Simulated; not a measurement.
# Run report: PtSe2, single-point calculation

The run: single-point calculation of PtSe2 (Cm, 3 atoms in the cell). Method and program: DFT PBEsol+D3(BJ), scalar-relativistic, plane waves, PAW, no spin polarisation.

The structure derives from an entry of the Crystallography Open Database. It belongs to a series of runs on one base structure; here: atom 1 (Pt) moved by (-0.150, -0.300) A along y and z. Figures and captions count atoms from 1; the log counts them from 0 in places.

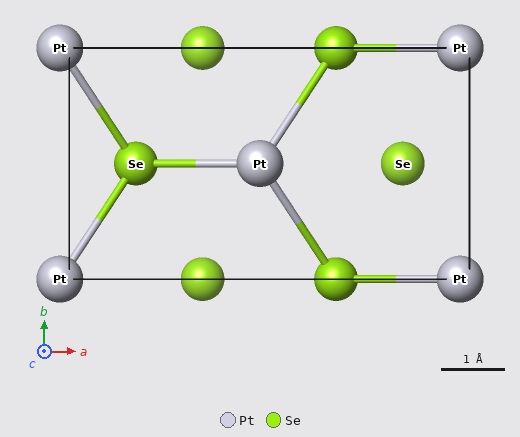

*The input geometry (ball-and-stick view of the cell 2 times as large as that of the calculation, set on its symmetry axes, along the c axis). An atom can appear more than once, as a periodic image.*

## The input
```yaml
crystal:
  lattice:
    - [3.7240006046, 0.0, 0.0]
    - [-1.8620003023, 3.2250791273, 0.0]
    - [0.0, 0.0, 5.062]
  atoms:
    - { symbol: Pt, position: [-0.0232552434, -0.0465104867, -0.0592651126] }
    - { symbol: Se, position: [0.3333333333, 0.6666666667, 0.25] }
    - { symbol: Se, position: [0.6666666667, 0.3333333333, 0.75] }
basis:
  ecutwfc: 420
kpoints:
  mp_grid: { grid: [12, 12, 10] }
hamiltonian:
  xc: pbesol
  dispersion: d3bj
scf:
  occupations: { method: gaussian, width: 0.15 }
output:
  forces: true
  stress: true
  eigenvalues: true
  write_density: true
  write_potential: true
  elf: true
  volumetric_format: npy
```

Launch command:
```bash
dft run input.yaml --threads 1 --pin off --max-ram 2560MiB --backend cpu --events-out ev --progress --plain --runs-dir out
```

## Output
```
Engine: dft, x86_64-unknown-linux-gnu
Pseudopotentials: kind: paw
Pseudopotential: Pt, paw, valence charge 18, recommended cutoff 420 eV (normal), Pt.paw
Pseudopotential: Se, paw, valence charge 16, recommended cutoff 420 eV (normal), Se.paw
Functional definition: PBEsol
  exchange = pbesol_x
  correlation = pbesol_c
Crystal: 3 atoms, lattice volume = 60.796 Å³
Basis set: ecut = 420 eV, 1205 PW (Γ), exchange–correlation on 50×50×72 points (8 copies of the dense FFT grid, shifted against one another)
Bands: 30, of which v1, the nominal top of the filled ones, is band 25 counted from 1 (24 counted from 0)
Symmetry: 2 space group operations
Space group: Cm (ITA 8), of the structure as read, at distance tolerance 3.9e-5 Å
k-points: 398 of 1440 (time reversal used)
Non-local potential: Pt, projectors of the file, l = 0: 3, l = 1: 2, l = 2: 2, l = 3: 1
Non-local potential: Se, projectors of the file, l = 0: 2, l = 1: 2, l = 2: 3, l = 3: 1
PAW form: soft (Blöchl's): semilocal exchange-correlation on the pseudo side does not see the compensation charge
PAW frozen core: Pt, regenerated for the run's functional, and the local potential with it (the file was generated under x = pbe(κ = 0.804, μ = 0.2195149727645171), c = pbe(β = 0.06672455060314922))
PAW frozen core: Se, regenerated for the run's functional, and the local potential with it (the file was generated under x = pbe(κ = 0.804, μ = 0.2195149727645171), c = pbe(β = 0.06672455060314922))
PAW one-centre angular grid: Pt, 590 points (default); XC on 64 Gauss nodes
PAW one-centre angular grid: Se, 590 points (default); XC on 64 Gauss nodes
Initial density: superposition of atomic densities (neutral atoms: chi_scale 0, normalization atom), corrected by the library's trained network
Initial wavefunctions: pseudopotential atomic-orbital guess
Functional: x = pbesol(κ = 0.804, μ = 0.12345679012345678), c = pbesol(β = 0.046)
SCF iter   1: F=—  HF=-23233.814308 eV  |F-HF|=—  |Δ(HF+E_count)|=         —  Δρ=3.71e-3  dr2=8.60e-3  ethr=1.77e-3  ⟨swp⟩=5.2  Hψ=46168  notcnv=0
preconditioner: auto → LDOS  [metal: Δε(μ)=0.006 eV  Ē_g=10.159 eV  σ=0.150 eV  W_gap=0.02  n_scr=22 (ndim 8)  ℏωp=22.3 eV  f_vac=0.030  D(μ)=1.17/eV (n_scr^D=2)  β→1.0]
SCF iter   2: F=—  HF=-23233.816521 eV  |F-HF|=—  |Δ(HF+E_count)|=   2.21e-3  Δρ=2.62e-3  dr2=8.30e-3  ethr=1.72e-5  ⟨swp⟩=2.0  Hψ=25597  notcnv=0  defer=31
SCF iter   3: F=—  HF=-23233.813365 eV  |F-HF|=—  |Δ(HF+E_count)|=   3.16e-3  Δρ=4.80e-4  dr2=1.82e-4  ethr=1.66e-5  ⟨swp⟩=2.0  Hψ=18157  notcnv=0  defer=31
SCF iter   4: F=—  HF=-23233.813348 eV  |F-HF|=—  |Δ(HF+E_count)|=   1.71e-5  Δρ=1.11e-4  dr2=7.64e-6  ethr=3.65e-7  ⟨swp⟩=2.0  Hψ=15425  notcnv=0  defer=31
SCF iter   5: F=—  HF=-23233.813348 eV  |F-HF|=—  |Δ(HF+E_count)|=   2.28e-8  Δρ=2.19e-5  dr2=2.48e-7  ethr=1.53e-8  ⟨swp⟩=2.0  Hψ=20117  notcnv=0  defer=31
SCF iter   6: F=-23233.813348 eV  HF=-23233.813348 eV  |F-HF|=1.52e-9  |Δ(HF+E_count)|=   7.04e-8  Δρ=7.52e-6  dr2=3.42e-8  ethr=2.00e-10  ⟨swp⟩=10.2  Hψ=83907  notcnv=0
SCF 1 converged in 6 iterations: F = -23233.813348 eV  dr2 = 3.42e-8
  Residual-converged pass: ⟨swp⟩=1.0  Hψ=13545  notcnv=0  max |occ|·‖R‖ = 7.1e-9 eV (tolerance 1.0e-8 eV)  dr2=3.42e-8  dr2_onsite=4.41e-9  max |Δocc| = 1.6e-11
  greatest PAW one-centre occupation: 1.000 electrons in one spin orbital (limit 2), on the Pt atom at site 0 (counted from 0), in its partial waves of l = 0
SCF converged after 6 iterations
Free energy (F): -23233.813348 eV
Harris-Foulkes:  -23233.813348 eV  (|F-HF|=1.52e-9)
Internal energy: -23233.800196 eV  (E = F + TS)
E sigma→0 (E₀):  -23233.806772 eV
Entropy (-TS):   -0.013152 eV (-4.384 meV/atom)
Fermi energy:    13.083883 eV
--- Per-component energies (eV) ---
  E_band       = -970.248518
  E_kinetic    = 877.606640
  E_local      = -6840.107902  (includes V_loc(G=0)·N_el)
  E_nonlocal   = -979.902792
  E_hartree    = 3165.806578
  E_xc         = -467.971128
  E_vxc        = -499.903266  (∫ρ·V_xc dr)
  E_paw        = -13054.201931  (= ΣΔE_a)
  E_vpaw       = 140.443750  (= ΣTr[D̂ρ^β])
  E_aug_tail   = -0.001003  (compensation charges beyond the density's cutoff)
  E_ewald      = -5936.053491
  E_disp       = -1.279050  (pairwise vdW)
  E_core_change = 2.303882  (= ΣΔE_core)
  E_smearing   = -0.013152  (= −TS)
  E_closure    = -0.000000  (closes the sum)
  Σ components = -23233.813348   (vs F -23233.813348, Δ=0.00e0)
--- Forces (eV/Å), atoms counted from 1 ---
  atom   1  Pt     0.00000000     3.02132094     4.64659935
  atom   2  Se    -0.00000000    -0.47365317    -1.25946789
  atom   3  Se    -0.00000000    -2.54765528    -3.38712964
  max |Σ_I F_I| component: 1.25e-5 eV/Å
--- Stress (GPa, compression-positive) ---
        1.124770      -0.000000      -0.000000
       -0.000000      11.762702       4.950324
       -0.000000       4.950324      -1.821983
  P = ⅓ Tr σ = 3.6885 GPa (36.885 kbar)
--- Band table (eV; the first three rows and the last of 398) ---
  k-point 0: bands = ["-86.4569", "-40.8206", "-40.6643", "-40.5285", "-35.8142", "-35.8097", "-35.7862", "-35.7716", "-35.7643", "-35.2071", "-35.2071", "-35.1670", "-35.1558", "-35.1455", "-2.7877", "0.2298", "5.9639", "6.1870", "6.3718", "8.9586", "8.9652", "10.3679", "12.3954", "12.4715", "13.6138", "14.7317", "14.8888", "16.4054", "17.6649", "20.4384"]
  k-point 1: bands = ["-86.4569", "-40.8206", "-40.6643", "-40.5285", "-35.8142", "-35.8097", "-35.7862", "-35.7716", "-35.7643", "-35.2071", "-35.2071", "-35.1670", "-35.1558", "-35.1455", "-2.7560", "0.1451", "6.0451", "6.2362", "6.3762", "8.9513", "8.9633", "10.3607", "12.3606", "12.4258", "13.4191", "14.8027", "14.8967", "16.5355", "17.8726", "20.3907"]
  k-point 2: bands = ["-86.4569", "-40.8206", "-40.6643", "-40.5285", "-35.8142", "-35.8097", "-35.7862", "-35.7716", "-35.7643", "-35.2071", "-35.2071", "-35.1670", "-35.1558", "-35.1455", "-2.6662", "-0.0755", "6.1204", "6.3879", "6.5112", "8.9325", "8.9589", "10.3344", "12.2749", "12.3136", "12.9187", "14.9890", "15.0099", "16.8299", "18.3714", "20.2566"]
  k-point 397: bands = ["-86.4567", "-40.8244", "-40.6720", "-40.5278", "-35.8163", "-35.8116", "-35.7864", "-35.7713", "-35.7646", "-35.2073", "-35.2066", "-35.1670", "-35.1555", "-35.1451", "-1.3543", "-0.1059", "5.8995", "6.6094", "6.8869", "8.3902", "8.7552", "9.5241", "9.9606", "10.5654", "11.1873", "14.2204", "14.9585", "18.8217", "19.9883", "20.9668"]
```

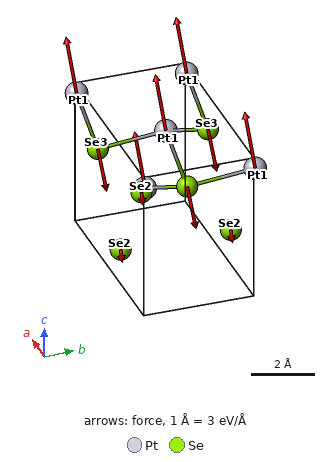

*Forces on the atoms as red arrows (ball-and-stick view of the cell 2 times as large as that of the calculation, set on its symmetry axes, seen at an oblique angle; atoms are numbered from 1 in the order of the input).*

The largest act on Pt1 (5.54 eV/Å); Se3 (4.24 eV/Å). The geometry is not a stationary point of this energy.

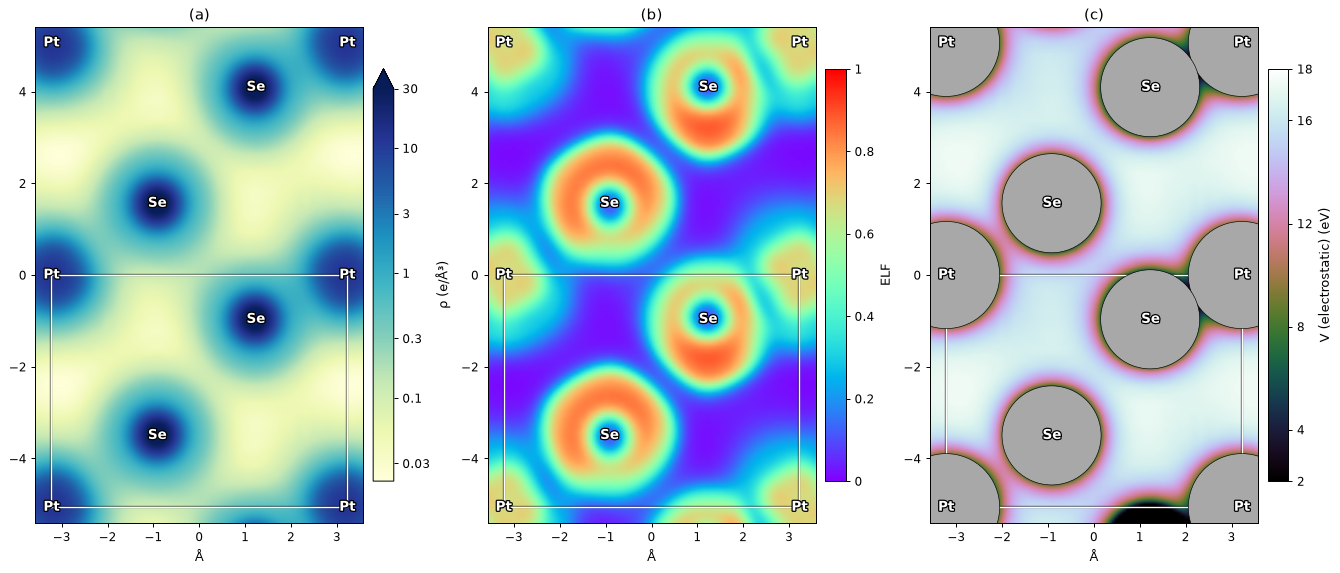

*(a) valence charge density (pseudo); (b) electron localisation function; (c) electrostatic potential (local pseudopotential plus Hartree) felt by an electron on the (010) plane of the conventional cell. Grey discs, where drawn, cover atomic cores.*

The section cuts through Pt and Se sites. Pt–Se (2.22 Å): ρ at the midpoint is about 0.98 e/Å³; the ELF is about 0.45 at the midpoint. Away from the nuclei the density in this plane falls to 0.02 e/Å³ at its lowest. The strong features right at Pt lie inside the PAW spheres (semicore, d or f shells) and say nothing about bonding. Outside the cores the potential energy rises away from the atoms and is highest about 2.3 Å from the nearest atoms; outside the discs it spans about 15 eV, and its zero is arbitrary. In a PAW calculation such maps are meaningful between the atoms, not at the nuclei.

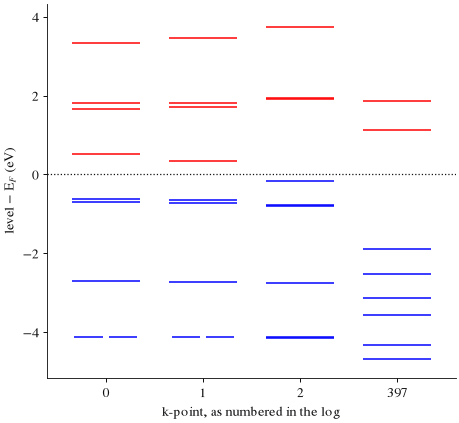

*Kohn–Sham levels near the Fermi level (dotted) at the few k-points that the log prints; levels within 0.02 eV of each other stand side by side.*

The system is metallic on the full mesh.

## Summary

| quantity | value |
| --- | --- |
| outcome | converged |
| space group (tolerance 0.01 Å) | Cm (8) |
| electrons treated | 50 |
| free energy | −23233.8133 eV |
| Fermi energy | 13.084 eV |
| gap on the k-point mesh | none (metallic) |
| pressure | 3.69 GPa |
| largest force (length of the vector) | 5.542 eV/Å |
| hardware | 1 thread of Intel Xeon @ 2.50GHz (Skylake/Cascade Lake), 189 GiB of memory available, shared host |
| wall time | 2.4 min |
| peak memory | 0.77 GiB |

## Notes

Spin–orbit coupling is left out, which matters for Pt.
